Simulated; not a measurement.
**Single-point calculation, with input and output: LaSbTe**

System: LaSbTe (P4/nmm, 6 atoms in the cell).
Method: DFT, PBE, plane waves, PAW, no spin polarisation.

The structure derives from a Materials Project entry. The geometry comes from this level: PBE. Figures and captions count atoms from 1; the log counts them from 0 in places.

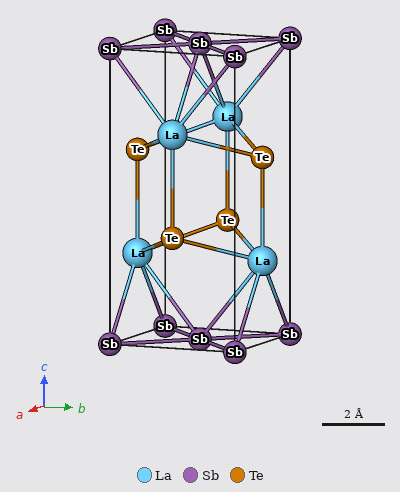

The input geometry (ball-and-stick view of the cell of the calculation, seen slightly off an axis). Near neighbours in the crystal (not all of them lie inside the picture): La has 4 Sb at 3.48 Å and 5 Te at 3.26 to 3.39 Å; Sb has 4 La at 3.48 Å and 4 Sb at 3.13 Å; Te has 5 La at 3.26 to 3.39 Å.

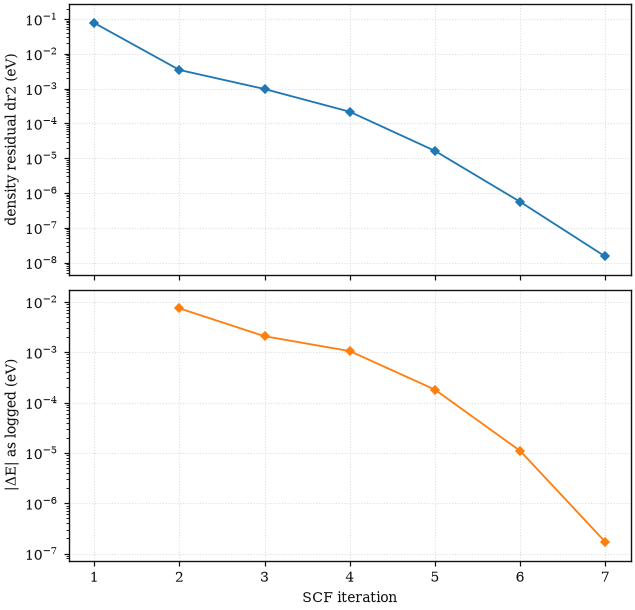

Convergence of the self-consistent field: density residual dr2 and size of the energy change against the SCF iteration. The residual falls at every step.

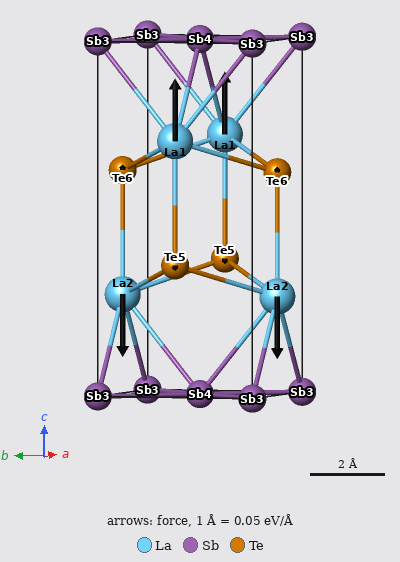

Forces on the atoms as black arrows (ball-and-stick view of the cell of the calculation, seen at an oblique angle; atoms are numbered from 1 in the order of the input). The largest act on La1, La2 (0.09 eV/Å). The geometry is not a stationary point of this energy.

The input that produced these results follows, with the program's output.

**The input**
```yaml
crystal:
  lattice:
    - [4.4205596982, 0.0, 0.0]
    - [0.0, 4.4205596982, 0.0]
    - [0.0, 0.0, 9.6741709929]
  atoms:
    - { symbol: La, position: [0.0, 0.5, 0.7219245825] }
    - { symbol: La, position: [0.5, 0.0, 0.2780754175] }
    - { symbol: Sb, position: [0.0, 0.0, 0.0] }
    - { symbol: Sb, position: [0.5, 0.5, 0.0] }
    - { symbol: Te, position: [0.0, 0.5, 0.3719688256] }
    - { symbol: Te, position: [0.5, 0.0, 0.6280311744] }
kpoints:
  mp_grid: { grid: [6, 6, 2] }
hamiltonian:
  xc: pbe
scf:
  occupations: { method: fermi_dirac, width: 0.02 }
  n_extra_bands: 5
output:
  forces: true
  stress: true
  eigenvalues: true
```

Run as:
```bash
dft run input.yaml --threads 2 --pin off --max-ram 3686MiB --backend cpu --events-out ev --progress --plain --runs-dir out
```

**What the program printed**
```
scf.n_extra_bands = 5 over 42 filled bands (N_el = 84.0): the run solves 47 bands
Engine: dft, x86_64-unknown-linux-gnu
Pseudopotentials: kind: paw
Pseudopotential: La, paw, valence charge 11, recommended cutoff 420 eV (normal), La.paw
Pseudopotential: Sb, paw, valence charge 15, recommended cutoff 420 eV (normal), Sb.paw
Pseudopotential: Te, paw, valence charge 16, recommended cutoff 420 eV (normal), Te.paw
Functional definition: PBE
  parameter kappa = 0.804
  parameter beta = 0.06672455060314922
  exchange = pbe_x(kappa = kappa, mu = beta*pi^2/3)
  correlation = pbe_c(beta = beta)
Crystal: 6 atoms, lattice volume = 189.046 Å³
Basis set: ecut = 420 eV, 3721 PW (Γ), exchange–correlation on 60×60×144 points (8 copies of the dense FFT grid, shifted against one another)
Bands: 47, of which v1, the nominal top of the filled ones, is band 42 counted from 1 (41 counted from 0)
Symmetry: 16 space group operations
Space group: P4/nmm (ITA 129), of the structure as read, at distance tolerance 5.7e-5 Å
k-points: 20 of 72
Non-local potential: La, projectors of the file, l = 0: 3, l = 1: 2, l = 2: 2, l = 3: 3
Non-local potential: Sb, projectors of the file, l = 0: 2, l = 1: 2, l = 2: 2, l = 3: 2
Non-local potential: Te, projectors of the file, l = 0: 2, l = 1: 2, l = 2: 2, l = 3: 2
PAW form: soft (Blöchl's): semilocal exchange-correlation on the pseudo side does not see the compensation charge
PAW one-centre angular grid: La, 590 points (default); XC on 64 Gauss nodes
PAW one-centre angular grid: Sb, 590 points (default); XC on 64 Gauss nodes
PAW one-centre angular grid: Te, 590 points (default); XC on 64 Gauss nodes
Initial density: superposition of atomic densities (neutral atoms: chi_scale 0, normalization atom), corrected by the library's trained network
Initial wavefunctions: pseudopotential atomic-orbital guess
Functional: x = pbe(κ = 0.804, μ = 0.2195149727645171), c = pbe(β = 0.06672455060314922)
SCF iter   1: F=—  HF=-39436.778125 eV  |F-HF|=—  |Δ(HF+E_count)|=         —  Δρ=3.92e-3  dr2=7.69e-2  ethr=1.77e-3  ⟨swp⟩=9.4  Hψ=4032  notcnv=0
preconditioner: auto → Resta (q_TF=auto, 2.383 Å⁻¹)  ε∞=4.2  [insulator: Δε(μ)=0.280 eV  Ē_g=9.528 eV  σ=0.020 eV  W_gap=0.51  n_scr=38 (ndim 8)  ℏωp=17.1 eV  f_vac=0.000  D(μ)=3.08/eV (n_scr^D=16)  ε∞_Penn≈4.2]
SCF iter   2: F=—  HF=-39436.770728 eV  |F-HF|=—  |Δ(HF+E_count)|=   7.40e-3  Δρ=2.03e-3  dr2=3.43e-3  ethr=9.16e-5  ⟨swp⟩=4.5  Hψ=1760  notcnv=0  defer=12
SCF iter   3: F=—  HF=-39436.772799 eV  |F-HF|=—  |Δ(HF+E_count)|=   2.07e-3  Δρ=1.13e-3  dr2=9.71e-4  ethr=4.09e-6  ⟨swp⟩=2.0  Hψ=1632  notcnv=0  defer=12
SCF iter   4: F=—  HF=-39436.773850 eV  |F-HF|=—  |Δ(HF+E_count)|=   1.05e-3  Δρ=4.81e-4  dr2=2.16e-4  ethr=1.16e-6  ⟨swp⟩=2.0  Hψ=1144  notcnv=0  defer=12
SCF iter   5: F=—  HF=-39436.774030 eV  |F-HF|=—  |Δ(HF+E_count)|=   1.80e-4  Δρ=1.06e-4  dr2=1.62e-5  ethr=2.57e-7  ⟨swp⟩=2.0  Hψ=1770  notcnv=0  defer=12
SCF iter   6: F=—  HF=-39436.774019 eV  |F-HF|=—  |Δ(HF+E_count)|=   1.10e-5  Δρ=1.36e-5  dr2=5.57e-7  ethr=1.93e-8  ⟨swp⟩=2.1  Hψ=1219  notcnv=0  defer=11
SCF iter   7: F=-39436.774019 eV  HF=-39436.774019 eV  |F-HF|=6.16e-9  |Δ(HF+E_count)|=   1.71e-7  Δρ=2.02e-6  dr2=1.49e-8  ethr=1.19e-10  ⟨swp⟩=14.8  Hψ=4941  notcnv=0
SCF 1 converged in 7 iterations: F = -39436.774019 eV  dr2 = 1.49e-8
  greatest PAW one-centre occupation: 0.998 electrons in one spin orbital (limit 2), on the Te atom at site 5 (counted from 0), in its partial waves of l = 2
SCF converged after 7 iterations
Free energy (F): -39436.774019 eV
Harris-Foulkes:  -39436.774019 eV  (|F-HF|=6.16e-9)
Internal energy: -39436.772265 eV  (E = F + TS)
E sigma→0 (E₀):  -39436.773142 eV
Entropy (-TS):   -0.001755 eV (-0.292 meV/atom)
Fermi energy:    10.389766 eV
--- Per-component energies (eV) ---
  E_band       = -859.828107
  E_kinetic    = 1158.358445
  E_local      = -6303.858901  (includes V_loc(G=0)·N_el)
  E_nonlocal   = 297.806390
  E_hartree    = 3283.343461
  E_xc         = -805.020793
  E_vxc        = -697.314220  (∫ρ·V_xc dr)
  E_paw        = -29311.707988  (= ΣΔE_a)
  E_vpaw       = -1881.502992  (= ΣTr[D̂ρ^β])
  E_aug_tail   = -0.000359  (compensation charges beyond the density's cutoff)
  E_ewald      = -7755.692520
  E_smearing   = -0.001755  (= −TS)
  E_closure    = -0.000000  (closes the sum)
  Σ components = -39436.774019   (vs F -39436.774019, Δ=0.00e0)
--- Forces (eV/Å), atoms counted from 1 ---
  atom   1  La     0.00000000     0.00000000     0.08559802
  atom   2  La     0.00000000     0.00000000    -0.08559802
  atom   3  Sb     0.00000000     0.00000000    -0.00000000
  atom   4  Sb     0.00000000     0.00000000    -0.00000000
  atom   5  Te     0.00000000     0.00000000    -0.00770222
  atom   6  Te     0.00000000     0.00000000     0.00770222
  max |Σ_I F_I| component: 2.60e-18 eV/Å
--- Stress (GPa, compression-positive) ---
        0.160286       0.000000       0.000000
        0.000000       0.160286       0.000000
        0.000000       0.000000      -0.184875
  P = ⅓ Tr σ = 0.0452 GPa (0.452 kbar)
--- Band table (eV; the first three rows and the last of 20) ---
  k-point 0: bands = ["-25.5672", "-25.5651", "-25.5567", "-25.5544", "-25.5532", "-25.5524", "-25.5524", "-25.5521", "-25.5498", "-25.5498", "-22.1537", "-22.1500", "-18.3701", "-18.3016", "-18.2082", "-18.1397", "-18.1375", "-18.1375", "-18.1137", "-18.0945", "-18.0945", "-18.0284", "-6.0427", "-5.8994", "-5.8178", "-5.8178", "-5.8038", "-5.8038", "-0.8165", "0.0411", "0.1773", "4.4841", "7.0337", "7.3455", "7.6547", "7.6547", "8.6929", "8.6929", "9.6747", "9.8361", "9.8361", "10.4122", "10.6987", "12.1077", "12.1822", "12.3850", "12.3979"]
  k-point 1: bands = ["-25.5672", "-25.5651", "-25.5567", "-25.5544", "-25.5532", "-25.5524", "-25.5524", "-25.5521", "-25.5498", "-25.5498", "-22.1534", "-22.1503", "-18.3701", "-18.3016", "-18.2082", "-18.1397", "-18.1375", "-18.1375", "-18.1137", "-18.0945", "-18.0945", "-18.0284", "-5.9932", "-5.9528", "-5.8145", "-5.8145", "-5.8072", "-5.8072", "-0.5218", "-0.4260", "0.3275", "4.4845", "6.8025", "7.6682", "7.6682", "8.3162", "8.6585", "8.6585", "9.1743", "9.5588", "9.8552", "9.8552", "11.0939", "11.8755", "12.2894", "12.4044", "12.4044"]
  k-point 2: bands = ["-25.5672", "-25.5654", "-25.5564", "-25.5544", "-25.5529", "-25.5523", "-25.5521", "-25.5520", "-25.5500", "-25.5499", "-22.1510", "-22.1478", "-18.3552", "-18.2948", "-18.2139", "-18.1557", "-18.1347", "-18.1346", "-18.1077", "-18.0975", "-18.0973", "-18.0339", "-6.0246", "-5.8994", "-5.8895", "-5.8782", "-5.8076", "-5.7955", "-0.5982", "0.1533", "0.2812", "3.7560", "6.8561", "7.5003", "7.8906", "8.1887", "8.5198", "8.5543", "8.8767", "9.3927", "9.9560", "10.4158", "11.2936", "11.9615", "12.1655", "12.1993", "12.2879"]
  k-point 19: bands = ["-25.5686", "-25.5686", "-25.5544", "-25.5544", "-25.5529", "-25.5529", "-25.5510", "-25.5510", "-25.5497", "-25.5497", "-22.1301", "-22.1301", "-18.2786", "-18.2786", "-18.2500", "-18.2500", "-18.1422", "-18.1422", "-18.0904", "-18.0904", "-18.0487", "-18.0487", "-5.9980", "-5.9980", "-5.9890", "-5.9890", "-5.8834", "-5.8834", "0.1217", "0.1217", "1.9024", "1.9024", "5.7367", "5.7367", "7.2670", "7.2670", "8.7005", "8.7005", "8.9224", "8.9224", "9.0505", "9.0505", "12.3198", "12.3198", "12.3596", "12.3596", "12.4814"]
```

**Summary**

- outcome: converged
- space group (tolerance 0.01 Å): P4/nmm (129)
- electrons treated: 84
- free energy: −39436.7740 eV
- Fermi energy: 10.390 eV
- band gap: none (metallic)
- pressure: 0.05 GPa
- largest force (length of the vector): 0.086 eV/Å
- hardware: 2 threads of AMD EPYC (Zen 5), 32 GiB of memory available, shared host
- wall time: 2.3 s (CPU time 4.5 s)
- peak memory: 0.61 GiB
